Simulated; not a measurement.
# Al2H2 (singlet): one geometry, many settings at twist about Al1–Al2 = 46.7°

What do other methods and options give for Al2H2 (singlet) at this geometry, and how long do they take?

Program: an electronic-structure code, Gaussian basis. Level of theory: the settings change from run to run. These are calculated values, not measurements.

17 further runs of the same task are left out: 1 for a mislabelled method, 14 that didn't finish, 2 set aside as unsound or not needed.

### 1 The geometry

The geometry derives from a PBE0/def2-TZVP stationary point (not a proven minimum). One half is turned about the bond named; the halves are rigid.

4 atoms, charge 0, spin multiplicity 1.

Atoms are counted from 1 here; the program's logs count them from 0.

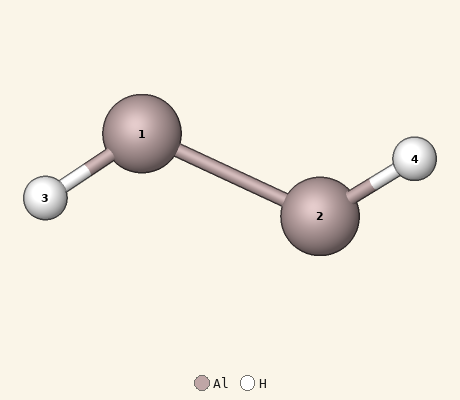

The geometry (aluminium light grey, hydrogen white); atoms are numbered from 1 in the order of the file.

Coordinates:

```mol
Al2H2
  3D, bonds by distance, orders not assigned

  4  3  0  0  0  0  0  0  0  0999 V2000
    0.0184   -0.1614    1.3075 Al  0  0
    0.0184    0.1456   -1.3093 Al  0  0
    0.0184    1.1360    2.2816 H   0  0
   -1.0020   -0.7143   -2.2321 H   0  0
  1  2  8  0
  1  3  8  0
  2  4  8  0
M  END
```

### 2 CISDTQ/STO-3G

File in.yaml:

```yaml
crystal:
  periodic: [false, false, false]
  atoms:
    - {symbol: Al, position_ang: [0.018373, -0.161382, 1.307465]}
    - {symbol: Al, position_ang: [0.018373, 0.145626, -1.309313]}
    - {symbol: H, position_ang: [0.018373, 1.136020, 2.281592]}
    - {symbol: H, position_ang: [-1.002018, -0.714271, -2.232111]}
basis:
  gaussian: {orbitals: STO-3G}
correlation: {active_space: {ras: {orbitals: [4, 0, 6], electrons: 8, max_holes: 4, max_particles: 4}, fixed_orbitals: true}}
output: {forces: true}
```

Started as:

```
$ dft run in.yaml --threads 1 --pin off --events-out ev --progress --plain --max-ram 2393MiB
```

What it wrote:

```text
Functional definition: HF
  name "HF"
  cite "Fock, Z. Phys. 61, 126 (1930) doi:10.1007/BF01340294"
  parent pbe
  exchange = exact_x
  correlation = 0
209 factors; integrals over basis functions are off by at most 1.5e-4 eV
mean field evaluation 1: about -13033.3206 eV, gradient 1.4e1 eV
mean field evaluation 2: about -13033.3306 eV, gradient 1.4e1 eV
mean field evaluation 4: about -13034.6365 eV, gradient 6.4e-1 eV
mean field evaluation 8: about -13034.6393 eV, gradient 1.9e-6 eV
mean field -13034.63926238 eV, -479.0141576966 hartree, gradient 1.2e-6 eV, S^2 0.000000; 0 other end points of the search recorded, 0 dependent functions left out
reference -13034.63926238 eV, -479.0141576966 hartree; 14, 14 occupied and 6, 6 virtual orbitals, 209 factors
state -13037.20489781 eV, -479.1084430598 hartree
the calculation of the forces begins
Total energy: -13037.20489781 eV, -479.1084430598 hartree
Atom 0 at     0.018373    -0.161382     1.307465 Å, force    -0.250254     0.501507    -0.196431 eV/Å
Atom 1 at     0.018373     0.145626    -1.309313 Å, force    -0.517467    -0.172337     0.235050 eV/Å
Atom 2 at     0.018373     1.136020     2.281592 Å, force     0.124857    -0.674436    -0.822404 eV/Å
Atom 3 at    -1.002018    -0.714271    -2.232111 Å, force     0.642864     0.345266     0.783785 eV/Å
Dipole moment:     0.198222    -0.084990    -0.009971 e Å
```

It took 0.37 s on 1 thread of Intel Xeon Platinum 8488C, shared host.

From the report: 8,655 determinants.

### 3 CCSD on UHF/STO-3G

in.yaml, as its differences from that of step 2:

```diff
@@ -9,3 +9,4 @@
   gaussian: {orbitals: STO-3G}
-correlation: {active_space: {ras: {orbitals: [4, 0, 6], electrons: 8, max_holes: 4, max_particles: 4}, fixed_orbitals: true}}
-output: {forces: true}
+magnetization: {spin_polarized: true, initial_magnetization: 0}
+correlation: {method: ccsd, electrons: outside_noble_gas}
+accuracy: high
```

The command is unchanged.

What it wrote:

```text
Functional definition: HF
  name "HF"
  cite "Fock, Z. Phys. 61, 126 (1930) doi:10.1007/BF01340294"
  parent pbe
  exchange = exact_x
  correlation = 0
331 factors; integrals over basis functions are off by at most 6.9e-9 eV
mean field evaluation 1: about -13033.3115 eV, gradient 1.0e1 eV
mean field evaluation 2: about -13033.3331 eV, gradient 1.0e1 eV
mean field evaluation 4: about -13034.6378 eV, gradient 4.6e-1 eV
mean field evaluation 8: about -13034.6393 eV, gradient 4.7e-6 eV
mean field evaluation 16: about -13034.6393 eV, gradient 4.8e-4 eV
mean field evaluation 32: about -13034.8246 eV, gradient 2.5e-5 eV
mean field evaluation 64: about -13034.6393 eV, gradient 1.8e-4 eV
mean field evaluation 96: about -13034.8246 eV, gradient 9.5e-4 eV
mean field evaluation 128: about -13031.7770 eV, gradient 3.3e-1 eV
mean field evaluation 160: about -13031.6750 eV, gradient 7.7e-1 eV
mean field -13034.82461517 eV, -479.0209692861 hartree, gradient 1.2e-8 eV, S^2 0.523403; 6 other end points of the search recorded, 0 dependent functions left out
determinant -13034.82461517 eV, -479.0209692861 hartree, with singles and doubles -13037.09714635 eV, -479.1044832665 hartree
determinant -13031.78710545 eV, -478.9093428629 hartree, with singles and doubles -13035.02368014 eV, -479.0282847887 hartree
determinant -13034.63933016 eV, -479.0141601876 hartree, with singles and doubles -13037.15827853 eV, -479.1067298327 hartree
10 core orbitals not correlated: weight in the atoms' cores, before any rotation towards them, 1.000 or more for the frozen orbitals, at most 0.000 for the correlated occupied ones
reference -13034.82461517 eV, -479.0209692861 hartree; 4, 4 occupied and 6, 6 virtual orbitals, 331 factors
second order -1.22545296 eV of doubles, -0.00000000 eV of singles
cycle   1  -2.27157012 eV  change    9.6e-4 eV  update   6.8e-3
cycle   2  -2.27331177 eV  change   -1.7e-3 eV  update   4.6e-3
cycle   3  -2.27518347 eV  change   -1.9e-3 eV  update   2.8e-3
cycle   4  -2.27859161 eV  change   -3.4e-3 eV  update   2.0e-3
cycle   5  -2.28348388 eV  change   -4.9e-3 eV  update   1.3e-3
cycle   6  -2.28713487 eV  change   -3.7e-3 eV  update   7.4e-4
cycle   7  -2.28835737 eV  change   -1.2e-3 eV  update   3.6e-4
cycle   8  -2.28854063 eV  change   -1.8e-4 eV  update   1.7e-4
cycle   9  -2.28867046 eV  change   -1.3e-4 eV  update   8.4e-5
cycle  10  -2.28877380 eV  change   -1.0e-4 eV  update   4.0e-5
cycle  11  -2.28884776 eV  change   -7.4e-5 eV  update   1.9e-5
cycle  12  -2.28885597 eV  change   -8.2e-6 eV  update   8.9e-6
cycle  13  -2.28885798 eV  change   -2.0e-6 eV  update   3.9e-6
cycle  14  -2.28885830 eV  change   -3.2e-7 eV  update   1.7e-6
cycle  15  -2.28885907 eV  change   -7.7e-7 eV  update   7.6e-7
cycle  16  -2.28885934 eV  change   -2.7e-7 eV  update   4.3e-7
cycle  17  -2.28885901 eV  change    3.3e-7 eV  update   2.9e-7
cycle  18  -2.28885863 eV  change    3.8e-7 eV  update   2.1e-7
cycle  19  -2.28885810 eV  change    5.3e-7 eV  update   1.6e-7
cycle  20  -2.28885780 eV  change    3.0e-7 eV  update   1.1e-7
cycle  21  -2.28885766 eV  change    1.4e-7 eV  update   5.9e-8
cycle  22  -2.28885762 eV  change    4.1e-8 eV  update   6.5e-8
cycle  23  -2.28885740 eV  change    2.2e-7 eV  update   1.1e-7
cycle  24  -2.28885742 eV  change   -1.4e-8 eV  update   5.3e-8
cycle  25  -2.28885738 eV  change    3.4e-8 eV  update   2.8e-8
cycle  26  -2.28885740 eV  change   -2.2e-8 eV  update   1.7e-8
cycle  27  -2.28885742 eV  change   -2.0e-8 eV  update   9.3e-9
cycle  28  -2.28885743 eV  change   -8.3e-9 eV  update   4.9e-9
cycle  29  -2.28885742 eV  change    1.0e-8 eV  update   2.9e-9
cycle  30  -2.28885742 eV  change    5.0e-9 eV  update   1.8e-9
cycle  31  -2.28885742 eV  change  -3.2e-10 eV  update   1.2e-9
cycle  32  -2.28885742 eV  change    1.0e-9 eV  update  4.8e-10
cycle  33  -2.28885742 eV  change   4.5e-10 eV  update  2.3e-10
Total energy: -13037.11347259 eV, -479.1050832447 hartree
```

It took 0.66 s on 1 thread of Intel Xeon Platinum 8488C, shared host.

From the report: ⟨S²⟩ of the determinant 0.523 (pure singlet: 0.00); correlation -2.2889 eV; T1 0.093; largest double amplitude 0.23. The determinant is far from a pure spin state, so its energy mixes those of several spin states (harmless only where they are near-degenerate, as at dissociation).

### 4 NEVPT2(2,5)/6-31G

in.yaml, as its differences from that of step 3:

```diff
@@ -8,5 +8,4 @@
 basis:
-  gaussian: {orbitals: STO-3G}
-magnetization: {spin_polarized: true, initial_magnetization: 0}
-correlation: {method: ccsd, electrons: outside_noble_gas}
-accuracy: high
+  gaussian: {orbitals: 6-31G}
+correlation: {method: sc_nevpt2, electrons: outside_noble_gas, active_space: {window: {electrons: 2, orbitals: 5}}}
+scf: {lower_state_search: off}
```

The command is unchanged.

What it wrote:

```text
Functional definition: HF
  name "HF"
  cite "Fock, Z. Phys. 61, 126 (1930) doi:10.1007/BF01340294"
  parent pbe
  exchange = exact_x
  correlation = 0
these checks for a lower state are left out or cut short: stability, starts, cluster_reference, orbital_swaps, neighbouring_geometries, increment
340 factors; integrals over basis functions are off by at most 1.4e-4 eV
mean field evaluation 1: about -13193.1579 eV, gradient 7.3e0 eV
mean field evaluation 2: about -13193.1602 eV, gradient 7.3e0 eV
mean field evaluation 4: about -13193.6244 eV, gradient 5.6e-1 eV
mean field evaluation 8: about -13193.6294 eV, gradient 8.5e-4 eV
mean field -13193.62938795 eV, -484.8569370440 hartree, gradient 4.4e-6 eV, S^2 0.000000; 0 other end points of the search recorded, 0 dependent functions left out
reference -13193.62938795 eV, -484.8569370440 hartree; 14, 14 occupied and 16, 16 virtual orbitals, 340 factors
state -13194.41523604 eV, -484.8858164287 hartree
state -13194.41523604 eV, -484.8858164287 hartree; corrected -13195.83684073 eV, -484.9380594373 hartree
Total energy: -13195.83684073 eV, -484.9380594373 hartree
Checks for a lower state left out: stability, starts, cluster_reference, orbital_swaps, neighbouring_geometries, increment
```

It took 0.3 s on 1 thread of Intel Xeon Platinum 8488C, shared host.

From the report: 13 determinants; active occupations 1.78, 0.20, 0.01, 0.00, 0.00.

### 5 MP2 on UHF/6-31G

in.yaml, as its differences from that of step 4:

```diff
@@ -9,3 +9,3 @@
   gaussian: {orbitals: 6-31G}
-correlation: {method: sc_nevpt2, electrons: outside_noble_gas, active_space: {window: {electrons: 2, orbitals: 5}}}
-scf: {lower_state_search: off}
+magnetization: {spin_polarized: true, initial_magnetization: 0}
+correlation: {method: mp2, electrons: valence}
```

Launched as before.

What it wrote:

```text
Functional definition: HF
  name "HF"
  cite "Fock, Z. Phys. 61, 126 (1930) doi:10.1007/BF01340294"
  parent pbe
  exchange = exact_x
  correlation = 0
340 factors; integrals over basis functions are off by at most 1.4e-4 eV
mean field evaluation 1: about -13193.1579 eV, gradient 5.1e0 eV
mean field evaluation 2: about -13193.1602 eV, gradient 5.1e0 eV
mean field evaluation 4: about -13193.6245 eV, gradient 3.9e-1 eV
mean field evaluation 8: about -13193.6294 eV, gradient 1.4e-3 eV
mean field evaluation 16: about -13194.0246 eV, gradient 5.2e-2 eV
mean field evaluation 32: about -13194.0250 eV, gradient 5.2e-2 eV
mean field evaluation 64: about -13194.0107 eV, gradient 5.2e-1 eV
mean field -13194.02501041 eV, -484.8714759011 hartree, gradient 5.8e-6 eV, S^2 0.764753; 11 other end points of the search recorded, 0 dependent functions left out
10 core orbitals not correlated: weight in the atoms' cores, before any rotation towards them, 1.000 or more for the frozen orbitals, at most 0.000 for the correlated occupied ones
reference -13194.02501041 eV, -484.8714759011 hartree; 4, 4 occupied and 16, 16 virtual orbitals, 340 factors
second order -1.41920624 eV of doubles, -0.00000000 eV of singles
Total energy: -13195.44421665 eV, -484.9236307686 hartree
```

It took 0.48 s on 1 thread of Intel Xeon Platinum 8488C, shared host.

From the report: ⟨S²⟩ of the determinant 0.765 (pure singlet: 0.00). The determinant is far from a pure spin state, so its energy mixes those of several spin states (harmless only where they are near-degenerate, as at dissociation).

### 6 CASCI(6,4)/STO-3G

in.yaml, as its differences from that of step 5:

```diff
@@ -8,4 +8,4 @@
 basis:
-  gaussian: {orbitals: 6-31G}
-magnetization: {spin_polarized: true, initial_magnetization: 0}
-correlation: {method: mp2, electrons: valence}
+  gaussian: {orbitals: STO-3G}
+correlation: {active_space: {window: {electrons: 6, orbitals: 4}, fixed_orbitals: true}}
+output: {forces: true}
```

Same command.

What it wrote:

```text
Functional definition: HF
  name "HF"
  cite "Fock, Z. Phys. 61, 126 (1930) doi:10.1007/BF01340294"
  parent pbe
  exchange = exact_x
  correlation = 0
209 factors; integrals over basis functions are off by at most 1.5e-4 eV
mean field evaluation 1: about -13033.3206 eV, gradient 1.4e1 eV
mean field evaluation 2: about -13033.3306 eV, gradient 1.4e1 eV
mean field evaluation 4: about -13034.6365 eV, gradient 6.4e-1 eV
mean field evaluation 8: about -13034.6393 eV, gradient 1.9e-6 eV
mean field -13034.63926238 eV, -479.0141576966 hartree, gradient 1.2e-6 eV, S^2 0.000000; 0 other end points of the search recorded, 0 dependent functions left out
reference -13034.63926238 eV, -479.0141576966 hartree; 14, 14 occupied and 6, 6 virtual orbitals, 209 factors
state -13035.14545752 eV, -479.0327600249 hartree
the calculation of the forces begins
Total energy: -13035.14545752 eV, -479.0327600249 hartree
Atom 0 at     0.018373    -0.161382     1.307465 Å, force    -0.353888     0.823658     0.293964 eV/Å
Atom 1 at     0.018373     0.145626    -1.309313 Å, force    -0.862984    -0.301909    -0.232751 eV/Å
Atom 2 at     0.018373     1.136020     2.281592 Å, force     0.173254    -1.126580    -1.302879 eV/Å
Atom 3 at    -1.002018    -0.714271    -2.232111 Å, force     1.043618     0.604831     1.241666 eV/Å
Dipole moment:     0.220253    -0.094436    -0.011080 e Å
```

It took 0.15 s on 1 thread of Intel Xeon Platinum 8488C, shared host.

From the report: 8 determinants; active occupations 2.00, 2.00, 1.89, 0.11.

### 7 CASSCF(2,7)/6-31G

in.yaml, as its differences from that of step 6:

```diff
@@ -8,4 +8,3 @@
 basis:
-  gaussian: {orbitals: STO-3G}
-correlation: {active_space: {window: {electrons: 6, orbitals: 4}, fixed_orbitals: true}}
-output: {forces: true}
+  gaussian: {orbitals: 6-31G}
+correlation: {active_space: {window: {electrons: 2, orbitals: 7}}}
```

The command is unchanged.

What it wrote:

```text
Functional definition: HF
  name "HF"
  cite "Fock, Z. Phys. 61, 126 (1930) doi:10.1007/BF01340294"
  parent pbe
  exchange = exact_x
  correlation = 0
340 factors; integrals over basis functions are off by at most 1.4e-4 eV
mean field evaluation 1: about -13193.1579 eV, gradient 7.3e0 eV
mean field evaluation 2: about -13193.1602 eV, gradient 7.3e0 eV
mean field evaluation 4: about -13193.6244 eV, gradient 5.6e-1 eV
mean field evaluation 8: about -13193.6294 eV, gradient 8.5e-4 eV
mean field -13193.62938795 eV, -484.8569370440 hartree, gradient 4.5e-6 eV, S^2 0.000000; 0 other end points of the search recorded, 0 dependent functions left out
reference -13193.62938795 eV, -484.8569370440 hartree; 14, 14 occupied and 16, 16 virtual orbitals, 340 factors
state -13194.42839953 eV, -484.8863001778 hartree
Total energy: -13194.42839953 eV, -484.8863001778 hartree
```

It took 0.96 s on 1 thread of Intel Xeon Platinum 8488C, shared host.

From the report: 49 determinants; active occupations 1.79, 0.20, 0.01, 0.00, 0.00, 0.00, 0.00.

### 8 CCSDT on UHF/6-31G

in.yaml, as its differences from that of step 7:

```diff
@@ -9,2 +9,3 @@
   gaussian: {orbitals: 6-31G}
-correlation: {active_space: {window: {electrons: 2, orbitals: 7}}}
+magnetization: {spin_polarized: true, initial_magnetization: 0}
+correlation: {method: ccsdt, electrons: outside_noble_gas}
```

Launched as before.

What it wrote:

```text
Functional definition: HF
  name "HF"
  cite "Fock, Z. Phys. 61, 126 (1930) doi:10.1007/BF01340294"
  parent pbe
  exchange = exact_x
  correlation = 0
611 factors; integrals over basis functions are off by at most 1.7e-7 eV
mean field evaluation 1: about -13193.1576 eV, gradient 5.1e0 eV
mean field evaluation 2: about -13193.1601 eV, gradient 5.1e0 eV
mean field evaluation 4: about -13193.6246 eV, gradient 3.9e-1 eV
mean field evaluation 8: about -13193.6295 eV, gradient 1.5e-3 eV
mean field evaluation 16: about -13194.0247 eV, gradient 5.2e-2 eV
mean field evaluation 32: about -13194.0250 eV, gradient 5.3e-2 eV
mean field evaluation 64: about -13193.0148 eV, gradient 7.7e-2 eV
mean field evaluation 96: about -13193.0150 eV, gradient 1.3e-4 eV
mean field evaluation 128: about -13192.9076 eV, gradient 4.4e-1 eV
mean field evaluation 160: about -13191.5146 eV, gradient 1.0e0 eV
mean field evaluation 192: about -13189.9681 eV, gradient 5.1e0 eV
mean field evaluation 224: about -13194.0001 eV, gradient 6.5e-1 eV
mean field evaluation 256: about -13191.4426 eV, gradient 1.1e-3 eV
mean field evaluation 288: about -13192.9541 eV, gradient 8.5e-1 eV
mean field evaluation 320: about -13191.2391 eV, gradient 9.7e-1 eV
mean field evaluation 352: about -13193.6294 eV, gradient 9.0e-3 eV
mean field evaluation 384: about -13193.0150 eV, gradient 6.2e-4 eV
mean field evaluation 416: about -13191.1673 eV, gradient 5.8e-1 eV
mean field evaluation 448: about -13190.6362 eV, gradient 2.8e-3 eV
mean field evaluation 480: about -13191.1844 eV, gradient 5.5e-2 eV
mean field -13194.02509213 eV, -484.8714789042 hartree, gradient 5.7e-6 eV, S^2 0.764758; 19 other end points of the search recorded, 0 dependent functions left out
determinant -13194.02509213 eV, -484.8714789042 hartree, with singles and doubles -13196.25909654 eV, -484.9535770522 hartree
determinant -13193.01501394 eV, -484.8343592157 hartree, with singles and doubles -13195.53115273 eV, -484.9268256106 hartree
determinant -13191.44255421 eV, -484.7765723864 hartree, with singles and doubles -13194.62814569 eV, -484.8936407141 hartree
determinant -13191.19058968 eV, -484.7673128605 hartree, with singles and doubles -13193.91665802 eV, -484.8674940242 hartree
determinant -13190.64135634 eV, -484.7471289076 hartree, with singles and doubles -13193.86975475 eV, -484.8657703611 hartree
determinant -13190.63622598 eV, -484.7469403704 hartree, with singles and doubles -13193.88726971 eV, -484.8664140238 hartree
determinant -13193.65172413 eV, -484.8577578834 hartree, with singles and doubles -13196.33083899 eV, -484.9562135385 hartree
determinant -13193.62945921 eV, -484.8569396627 hartree, with singles and doubles -13196.35393821 eV, -484.9570624192 hartree
10 core orbitals not correlated: weight in the atoms' cores, before any rotation towards them, 1.000 or more for the frozen orbitals, at most 0.000 for the correlated occupied ones
reference -13194.02509213 eV, -484.8714789042 hartree; 4, 4 occupied and 16, 16 virtual orbitals, 611 factors
second order -1.41922458 eV of doubles, -0.00000000 eV of singles
cycle   1  -1.83241938 eV  change   -4.1e-1 eV  update   7.9e-2
cycle   2  -2.15042358 eV  change   -3.2e-1 eV  update   4.9e-2
cycle   3  -2.20822491 eV  change   -5.8e-2 eV  update   3.1e-2
cycle   4  -2.26025333 eV  change   -5.2e-2 eV  update   2.5e-2
cycle   5  -2.31530498 eV  change   -5.5e-2 eV  update   2.0e-2
cycle   6  -2.34322394 eV  change   -2.8e-2 eV  update   1.5e-2
cycle   7  -2.36513071 eV  change   -2.2e-2 eV  update   1.2e-2
cycle   8  -2.37884004 eV  change   -1.4e-2 eV  update   1.0e-2
cycle   9  -2.39716023 eV  change   -1.8e-2 eV  update   9.1e-3
cycle  10  -2.40825256 eV  change   -1.1e-2 eV  update   7.3e-3
cycle  11  -2.42258490 eV  change   -1.4e-2 eV  update   5.7e-3
cycle  12  -2.43028690 eV  change   -7.7e-3 eV  update   4.0e-3
cycle  13  -2.42948279 eV  change    8.0e-4 eV  update   2.4e-3
cycle  14  -2.42885731 eV  change    6.3e-4 eV  update   1.2e-3
cycle  15  -2.42766695 eV  change    1.2e-3 eV  update   7.1e-4
cycle  16  -2.42743523 eV  change    2.3e-4 eV  update   3.0e-4
cycle  17  -2.42758340 eV  change   -1.5e-4 eV  update   1.8e-4
cycle  18  -2.42772802 eV  change   -1.4e-4 eV  update   1.2e-4
cycle  19  -2.42777856 eV  change   -5.1e-5 eV  update   5.6e-5
cycle  20  -2.42780843 eV  change   -3.0e-5 eV  update   3.4e-5
cycle  21  -2.42781386 eV  change   -5.4e-6 eV  update   2.0e-5
cycle  22  -2.42782437 eV  change   -1.1e-5 eV  update   1.2e-5
cycle  23  -2.42783624 eV  change   -1.2e-5 eV  update   7.1e-6
cycle  24  -2.42784614 eV  change   -9.9e-6 eV  update   4.1e-6
cycle  25  -2.42785084 eV  change   -4.7e-6 eV  update   2.2e-6
cycle  26  -2.42785216 eV  change   -1.3e-6 eV  update   1.4e-6
cycle  27  -2.42785284 eV  change   -6.8e-7 eV  update   1.0e-6
cycle  28  -2.42785362 eV  change   -7.8e-7 eV  update   8.7e-7
cycle  29  -2.42785515 eV  change   -1.5e-6 eV  update   7.4e-7
cycle  30  -2.42785685 eV  change   -1.7e-6 eV  update   5.5e-7
cycle  31  -2.42785764 eV  change   -8.0e-7 eV  update   3.7e-7
cycle  32  -2.42785772 eV  change   -7.3e-8 eV  update   2.6e-7
Total energy: -13196.45294984 eV, -484.9607010296 hartree
```

Wall time 3.6 s (1 thread of Intel Xeon Platinum 8488C, shared host).

From the report: ⟨S²⟩ of the determinant 0.765 (pure singlet: 0.00); correlation -2.4279 eV; T1 0.134; largest double amplitude 0.29. The determinant is far from a pure spin state, so its energy mixes those of several spin states (harmless only where they are near-degenerate, as at dissociation).

(Continued in part 2 of 2.)
